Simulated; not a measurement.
## Field-gradient calculation of K3VS4 (part 1 of 2)

The run: field-gradient calculation of K3VS4 (Pnma, 32 atoms in the cell). Method and program: DFT, PBE, plane waves, PAW, no spin polarisation.

The structure derives from a Materials Project entry. Figures and captions count atoms from 1; the log counts them from 0 in places.

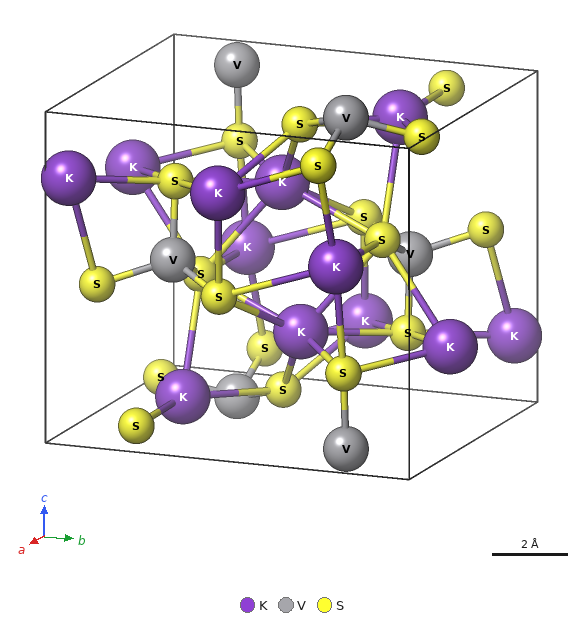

Figure 1. The structure as given in the input (ball-and-stick view of the cell of the calculation, seen slightly off an axis).

Input:
```yaml
crystal:
  lattice:
    - [9.15110591, 0.0, 0.0]
    - [0.0, 10.58299046, 0.0]
    - [0.0, 0.0, 9.20845207]
  atoms:
    - { symbol: K, position: [0.05330736, 0.95528254, 0.20792552] }
    - { symbol: K, position: [0.137821, 0.25, 0.41700145] }
    - { symbol: K, position: [0.362179, 0.75, 0.91700145] }
    - { symbol: K, position: [0.637821, 0.25, 0.08299855] }
    - { symbol: K, position: [0.862179, 0.75, 0.58299855] }
    - { symbol: K, position: [0.94669264, 0.45528254, 0.79207448] }
    - { symbol: K, position: [0.55330736, 0.54471746, 0.29207448] }
    - { symbol: K, position: [0.44669264, 0.04471746, 0.70792552] }
    - { symbol: K, position: [0.55330736, 0.95528254, 0.29207448] }
    - { symbol: K, position: [0.05330736, 0.54471746, 0.20792552] }
    - { symbol: K, position: [0.44669264, 0.45528254, 0.70792552] }
    - { symbol: K, position: [0.94669264, 0.04471746, 0.79207448] }
    - { symbol: V, position: [0.78350524, 0.75, 0.01449529] }
    - { symbol: V, position: [0.71649476, 0.25, 0.51449529] }
    - { symbol: V, position: [0.28350524, 0.75, 0.48550471] }
    - { symbol: V, position: [0.21649476, 0.25, 0.98550471] }
    - { symbol: S, position: [0.33113179, 0.08240814, 0.05104693] }
    - { symbol: S, position: [0.19710001, 0.25, 0.7526562] }
    - { symbol: S, position: [0.30289999, 0.75, 0.2526562] }
    - { symbol: S, position: [0.69710001, 0.25, 0.7473438] }
    - { symbol: S, position: [0.80289999, 0.75, 0.2473438] }
    - { symbol: S, position: [0.00027628, 0.25, 0.07953014] }
    - { symbol: S, position: [0.49972372, 0.75, 0.57953014] }
    - { symbol: S, position: [0.50027628, 0.25, 0.42046986] }
    - { symbol: S, position: [0.99972372, 0.75, 0.92046986] }
    - { symbol: S, position: [0.66886821, 0.58240814, 0.94895307] }
    - { symbol: S, position: [0.83113179, 0.41759186, 0.44895307] }
    - { symbol: S, position: [0.16886821, 0.91759186, 0.55104693] }
    - { symbol: S, position: [0.66886821, 0.91759186, 0.94895307] }
    - { symbol: S, position: [0.33113179, 0.41759186, 0.05104693] }
    - { symbol: S, position: [0.16886821, 0.58240814, 0.55104693] }
    - { symbol: S, position: [0.83113179, 0.08240814, 0.44895307] }
kpoints:
  mp_grid: { grid: [3, 3, 3], shift: [0.5, 0.5, 0.5] }
scf:
  occupations: { method: fermi_dirac, width: 0.02 }
  eigensolver: { kind: davidson }
hamiltonian:
  xc: pbe
  pseudopotentials: { kind: paw }
output:
  forces: true
  stress: true
  populations: true
  efg:
    quadrupole_moments_barn: { K: 0.0603, V: -0.052, S: -0.0694 }
    contact_densities: true
basis:
  precision: f64
```

Run on 4 threads of Intel Xeon @ 2.90GHz (Ice Lake), 64 GiB of memory available, shared host.

Launch command:
```bash
dft run input.yaml --threads 4 --pin off --max-ram 10240MiB --backend cpu --events-out ev --progress --plain --runs-dir out
```

The program's output:
```
Engine: dft, x86_64-unknown-linux-gnu
Pseudopotentials: kind: paw
Pseudopotential: K, paw, valence charge 9, recommended cutoff 420 eV (normal), K.paw
Pseudopotential: V, paw, valence charge 13, recommended cutoff 420 eV (normal), V.paw
Pseudopotential: S, paw, valence charge 6, recommended cutoff 420 eV (normal), S.paw
Functional definition: PBE
  parameter kappa = 0.804
  parameter beta = 0.06672455060314922
  exchange = pbe_x(kappa = kappa, mu = beta*pi^2/3)
  correlation = pbe_c(beta = beta)
Crystal: 32 atoms, lattice volume = 891.802 Å³
Basis set: ecut = 420 eV, 17471 PW (Γ), exchange–correlation on 128×144×128 points (8 copies of the dense FFT grid, shifted against one another)
Bands: 160, of which v1, the nominal top of the filled ones, is band 128 counted from 1 (127 counted from 0)
Symmetry: 8 space group operations
Space group: Pnma (ITA 62), of the structure as read, at distance tolerance 9.6e-5 Å
k-points: 8 of 27
Non-local potential: K, projectors of the file, l = 0: 3, l = 1: 2, l = 2: 2
Non-local potential: V, projectors of the file, l = 0: 3, l = 1: 2, l = 2: 3, l = 3: 1
Non-local potential: S, projectors of the file, l = 0: 2, l = 1: 2, l = 2: 2
PAW form: soft (Blöchl's): semilocal exchange-correlation on the pseudo side does not see the compensation charge
PAW one-centre angular grid: K, 110 points (default); XC on 64 Gauss nodes
PAW one-centre angular grid: V, 590 points (default); XC on 64 Gauss nodes
PAW one-centre angular grid: S, 110 points (default); XC on 64 Gauss nodes
Initial density: superposition of atomic densities (neutral atoms: chi_scale 0, normalization atom), corrected by the library's trained network
Initial wavefunctions: pseudopotential atomic-orbital guess
Functional: x = pbe(κ = 0.804, μ = 0.2195149727645171), c = pbe(β = 0.06672455060314922)
SCF iter   1: F=—  HF=-44574.302264 eV  |F-HF|=—  |Δ(HF+E_count)|=         —  Δρ=1.24e-3  dr2=1.56e-2  ethr=1.77e-3  ⟨swp⟩=18.4  Hψ=6220  notcnv=4
preconditioner: auto → Resta (q_TF=auto, 2.216 Å⁻¹)  ε∞=3.7  [insulator: Δε(μ)=1.718 eV  Ē_g=10.637 eV  σ=0.020 eV  W_gap=1.00  n_scr=154 (ndim 8)  ℏωp=17.6 eV  f_vac=0.051  D(μ)=0.00/eV (n_scr^D=0)  ε∞_Penn≈3.7]
SCF iter   2: F=—  HF=-44574.311008 eV  |F-HF|=—  |Δ(HF+E_count)|=   8.74e-3  Δρ=1.43e-3  dr2=2.61e-2  ethr=6.11e-6  ⟨swp⟩=8.2  Hψ=4764  notcnv=0  defer=9
SCF iter   3: F=—  HF=-44574.311079 eV  |F-HF|=—  |Δ(HF+E_count)|=   7.08e-5  Δρ=1.17e-3  dr2=2.02e-2  ethr=6.11e-6  ⟨swp⟩=4.6  Hψ=3210  notcnv=0  defer=2
iter 4 solved again at ethr=6.06e-7 eV; its pass at ethr=6.11e-6 eV (dr2=1.55e-3 eV) is discarded
SCF iter   4: F=—  HF=-44574.310276 eV  |F-HF|=—  |Δ(HF+E_count)|=   8.03e-4  Δρ=3.27e-4  dr2=1.51e-3  ethr=6.06e-7  ⟨swp⟩=2.0  Hψ=4919  notcnv=0
SCF iter   5: F=—  HF=-44574.310386 eV  |F-HF|=—  |Δ(HF+E_count)|=   1.10e-4  Δρ=6.80e-5  dr2=7.74e-5  ethr=5.91e-7  ⟨swp⟩=2.1  Hψ=2313  notcnv=0  defer=2
SCF iter   6: F=—  HF=-44574.311444 eV  |F-HF|=—  |Δ(HF+E_count)|=   1.06e-3  Δρ=2.26e-5  dr2=5.74e-6  ethr=3.02e-8  ⟨swp⟩=4.1  Hψ=2987  notcnv=0  defer=2
SCF iter   7: F=—  HF=-44574.311444 eV  |F-HF|=—  |Δ(HF+E_count)|=   3.26e-7  Δρ=1.00e-5  dr2=1.49e-6  ethr=2.24e-9  ⟨swp⟩=3.0  Hψ=2802  notcnv=0
SCF iter   8: F=—  HF=-44574.311444 eV  |F-HF|=—  |Δ(HF+E_count)|=   3.13e-7  Δρ=4.95e-6  dr2=3.76e-7  ethr=5.81e-10  ⟨swp⟩=3.0  Hψ=2442  notcnv=0
SCF iter   9: F=-44574.311444 eV  HF=-44574.311444 eV  |F-HF|=1.96e-9  |Δ(HF+E_count)|=   2.63e-8  Δρ=1.01e-6  dr2=1.61e-8  ethr=1.47e-10  ⟨swp⟩=3.0  Hψ=2404  notcnv=0
SCF 1 converged in 9 iterations: F = -44574.311444 eV  dr2 = 1.61e-8
  Residual-converged pass: ⟨swp⟩=3.0  Hψ=2962  notcnv=0  max |occ|·‖R‖ = 5.8e-6 eV (tolerance 6.7e-6 eV)  dr2=2.09e-8  dr2_onsite=1.05e-9  max |Δocc| = 0.0e0
  greatest PAW one-centre occupation: 1.000 electrons in one spin orbital (limit 2), on the V atom at site 15 (counted from 0), in its partial waves of l = 0
```

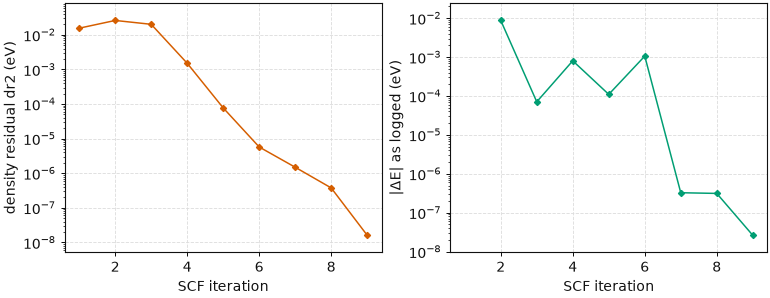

Figure 2. Convergence of the self-consistent field: density residual dr2 and size of the energy change against the SCF iteration. The residual falls almost steadily, with no more than small rises.

```
SCF converged after 9 iterations
Free energy (F): -44574.311444 eV
Harris-Foulkes:  -44574.311444 eV  (|F-HF|=1.96e-9)
Internal energy: -44574.311444 eV  (E = F + TS)
E sigma→0 (E₀):  -44574.311444 eV
Fermi energy:    4.385172 eV
--- Per-component energies (eV) ---
  E_band       = -2607.514742
  E_kinetic    = 6107.322003
  E_local      = -17411.910361  (includes V_loc(G=0)·N_el)
  E_nonlocal   = 414.831991
  E_hartree    = 6767.112361
  E_xc         = -3702.737701
  E_vxc        = -4044.406474  (∫ρ·V_xc dr)
  E_paw        = -23432.244951  (= ΣΔE_a)
  E_vpaw       = -1207.566230  (= ΣTr[D̂ρ^β])
  E_aug_tail   = 0.001057  (compensation charges beyond the density's cutoff)
  E_ewald      = -13316.685844
  E_smearing   = -0.000000  (= −TS)
  E_closure    = -0.000000  (closes the sum)
  Σ components = -44574.311444   (vs F -44574.311444, Δ=0.00e0)
--- Forces (eV/Å), atoms counted from 1 ---
  atom   1  K     -0.00444356    -0.00789489     0.00147265
  atom   2  K      0.01004829     0.00000000     0.00246667
  atom   3  K     -0.01004829     0.00000000     0.00246667
  atom   4  K      0.01004829    -0.00000000    -0.00246667
  atom   5  K     -0.01004829    -0.00000000    -0.00246667
  atom   6  K      0.00444356    -0.00789489    -0.00147265
  atom   7  K     -0.00444356     0.00789489    -0.00147265
  atom   8  K      0.00444356     0.00789489     0.00147265
  atom   9  K     -0.00444356    -0.00789489    -0.00147265
  atom  10  K     -0.00444356     0.00789489     0.00147265
  atom  11  K      0.00444356    -0.00789489     0.00147265
  atom  12  K      0.00444356     0.00789489    -0.00147265
  atom  13  V     -0.00140613    -0.00000000    -0.01750715
  atom  14  V      0.00140613    -0.00000000    -0.01750715
  atom  15  V     -0.00140613    -0.00000000     0.01750715
  atom  16  V      0.00140613    -0.00000000     0.01750715
  atom  17  S      0.06690706    -0.10366594     0.02868170
  atom  18  S      0.00016290    -0.00000000    -0.13131707
  atom  19  S     -0.00016290     0.00000000    -0.13131707
  atom  20  S      0.00016290     0.00000000     0.13131707
  atom  21  S     -0.00016290    -0.00000000     0.13131707
  atom  22  S     -0.12448640    -0.00000000     0.04809604
  atom  23  S      0.12448640     0.00000000     0.04809604
  atom  24  S     -0.12448640    -0.00000000    -0.04809604
  atom  25  S      0.12448640    -0.00000000    -0.04809604
  atom  26  S     -0.06690706    -0.10366594    -0.02868170
  atom  27  S      0.06690706     0.10366594    -0.02868170
  atom  28  S     -0.06690706     0.10366594     0.02868170
  atom  29  S     -0.06690706     0.10366594    -0.02868170
  atom  30  S      0.06690706     0.10366594     0.02868170
  atom  31  S     -0.06690706    -0.10366594     0.02868170
  atom  32  S      0.06690706    -0.10366594    -0.02868170
  max |Σ_I F_I| component: 4.16e-17 eV/Å
--- Stress (GPa, compression-positive) ---
        0.823948       0.000000       0.000000
        0.000000       0.857344       0.000000
        0.000000       0.000000       0.836369
  P = ⅓ Tr σ = 0.8392 GPa (8.392 kbar)
--- PAW observables at the nuclei: V_zz in 10²¹ V/m², potentials from the cell's mean, atoms counted from 1 ---
  atom   1  K  V_zz =    +1.229188   η = 0.6741   by run symmetry: allowed   C_q = +1.7922 MHz
            electrostatic potential = -2063.502034 V   contact ρ = 34767.059570 e/Å³
  atom   2  K  V_zz =    +1.585416   η = 0.6085   by run symmetry: allowed   C_q = +2.3116 MHz
            electrostatic potential = -2063.062948 V   contact ρ = 34766.884148 e/Å³
  atom   3  K  V_zz =    +1.585416   η = 0.6085   by run symmetry: allowed   C_q = +2.3116 MHz
            electrostatic potential = -2063.062948 V   contact ρ = 34766.884148 e/Å³
  atom   4  K  V_zz =    +1.585416   η = 0.6085   by run symmetry: allowed   C_q = +2.3116 MHz
            electrostatic potential = -2063.062948 V   contact ρ = 34766.884148 e/Å³
  atom   5  K  V_zz =    +1.585416   η = 0.6085   by run symmetry: allowed   C_q = +2.3116 MHz
            electrostatic potential = -2063.062948 V   contact ρ = 34766.884148 e/Å³
  atom   6  K  V_zz =    +1.229188   η = 0.6741   by run symmetry: allowed   C_q = +1.7922 MHz
            electrostatic potential = -2063.502034 V   contact ρ = 34767.059570 e/Å³
  atom   7  K  V_zz =    +1.229188   η = 0.6741   by run symmetry: allowed   C_q = +1.7922 MHz
            electrostatic potential = -2063.502034 V   contact ρ = 34767.059570 e/Å³
  atom   8  K  V_zz =    +1.229188   η = 0.6741   by run symmetry: allowed   C_q = +1.7922 MHz
            electrostatic potential = -2063.502034 V   contact ρ = 34767.059570 e/Å³
  atom   9  K  V_zz =    +1.229188   η = 0.6741   by run symmetry: allowed   C_q = +1.7922 MHz
            electrostatic potential = -2063.502034 V   contact ρ = 34767.059570 e/Å³
  atom  10  K  V_zz =    +1.229188   η = 0.6741   by run symmetry: allowed   C_q = +1.7922 MHz
            electrostatic potential = -2063.502034 V   contact ρ = 34767.059570 e/Å³
  atom  11  K  V_zz =    +1.229188   η = 0.6741   by run symmetry: allowed   C_q = +1.7922 MHz
            electrostatic potential = -2063.502034 V   contact ρ = 34767.059570 e/Å³
  atom  12  K  V_zz =    +1.229188   η = 0.6741   by run symmetry: allowed   C_q = +1.7922 MHz
            electrostatic potential = -2063.502034 V   contact ρ = 34767.059570 e/Å³
  atom  13  V  V_zz =    -0.641755   η = 0.6931   by run symmetry: allowed   C_q = +0.8069 MHz
            electrostatic potential = -2684.535298 V   contact ρ = 66013.366657 e/Å³
  atom  14  V  V_zz =    -0.641755   η = 0.6931   by run symmetry: allowed   C_q = +0.8069 MHz
            electrostatic potential = -2684.535298 V   contact ρ = 66013.366657 e/Å³
  atom  15  V  V_zz =    -0.641755   η = 0.6931   by run symmetry: allowed   C_q = +0.8069 MHz
            electrostatic potential = -2684.535298 V   contact ρ = 66013.366657 e/Å³
  atom  16  V  V_zz =    -0.641755   η = 0.6931   by run symmetry: allowed   C_q = +0.8069 MHz
            electrostatic potential = -2684.535298 V   contact ρ = 66013.366657 e/Å³
  atom  17  S  V_zz =    +0.734796   η = 0.1260   by run symmetry: allowed   C_q = -1.2330 MHz
            electrostatic potential = -1630.705611 V   contact ρ = 19767.910055 e/Å³
  atom  18  S  V_zz =    +1.539955   η = 0.4729   by run symmetry: allowed   C_q = -2.5842 MHz
            electrostatic potential = -1630.785798 V   contact ρ = 19767.121492 e/Å³
  atom  19  S  V_zz =    +1.539955   η = 0.4729   by run symmetry: allowed   C_q = -2.5842 MHz
            electrostatic potential = -1630.785798 V   contact ρ = 19767.121492 e/Å³
  atom  20  S  V_zz =    +1.539955   η = 0.4729   by run symmetry: allowed   C_q = -2.5842 MHz
            electrostatic potential = -1630.785798 V   contact ρ = 19767.121492 e/Å³
  atom  21  S  V_zz =    +1.539955   η = 0.4729   by run symmetry: allowed   C_q = -2.5842 MHz
            electrostatic potential = -1630.785798 V   contact ρ = 19767.121492 e/Å³
  atom  22  S  V_zz =    +0.705174   η = 0.7261   by run symmetry: allowed   C_q = -1.1833 MHz
            electrostatic potential = -1630.656930 V   contact ρ = 19767.524616 e/Å³
  atom  23  S  V_zz =    +0.705174   η = 0.7261   by run symmetry: allowed   C_q = -1.1833 MHz
            electrostatic potential = -1630.656930 V   contact ρ = 19767.524616 e/Å³
  atom  24  S  V_zz =    +0.705174   η = 0.7261   by run symmetry: allowed   C_q = -1.1833 MHz
            electrostatic potential = -1630.656930 V   contact ρ = 19767.524616 e/Å³
  atom  25  S  V_zz =    +0.705174   η = 0.7261   by run symmetry: allowed   C_q = -1.1833 MHz
            electrostatic potential = -1630.656930 V   contact ρ = 19767.524616 e/Å³
  atom  26  S  V_zz =    +0.734796   η = 0.1260   by run symmetry: allowed   C_q = -1.2330 MHz
            electrostatic potential = -1630.705611 V   contact ρ = 19767.910055 e/Å³
  atom  27  S  V_zz =    +0.734796   η = 0.1260   by run symmetry: allowed   C_q = -1.2330 MHz
            electrostatic potential = -1630.705611 V   contact ρ = 19767.910055 e/Å³
  atom  28  S  V_zz =    +0.734796   η = 0.1260   by run symmetry: allowed   C_q = -1.2330 MHz
            electrostatic potential = -1630.705611 V   contact ρ = 19767.910055 e/Å³
  atom  29  S  V_zz =    +0.734796   η = 0.1260   by run symmetry: allowed   C_q = -1.2330 MHz
            electrostatic potential = -1630.705611 V   contact ρ = 19767.910055 e/Å³
  atom  30  S  V_zz =    +0.734796   η = 0.1260   by run symmetry: allowed   C_q = -1.2330 MHz
            electrostatic potential = -1630.705611 V   contact ρ = 19767.910055 e/Å³
```
